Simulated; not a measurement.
# Energy along a hop: V_Ba in BaMg₂As₂

A Ba vacancy in BaMg₂As₂ (P3̄m1), in a supercell of 40 atoms with charge −2. A path for a Ba atom between two relaxed sites was found by the nudged elastic band method with five images, the highest of which climbs to the saddle (PBEsol). Points are images; the line only guides the eye.

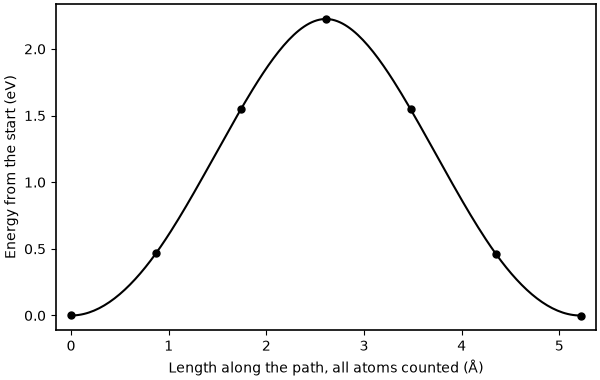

The barrier is 2.22 eV, the same both ways to within 0.01 eV. At the highest image the moving Ba atom is 2.92 Å from its nearest neighbour, an As atom, against 3.30 Å at the start. With an assumed attempt frequency of 10¹³ per second, that means practically no hops at 600 K. Charged cells stand in a uniform background. The host's structure is taken as given; whether BaMg₂As₂ has it at room conditions isn't tested.

Unless a measurement is named, the values are calculated.

Measured cost: 25 min on 4 threads of Intel Xeon Platinum 8259CL at 2.50GHz (Skylake/Cascade Lake), shared host (nudged elastic band, PBEsol, Ba7Mg16As16, 39 atoms, charge -2, k-mesh 1×1×1, cutoff 420 eV).
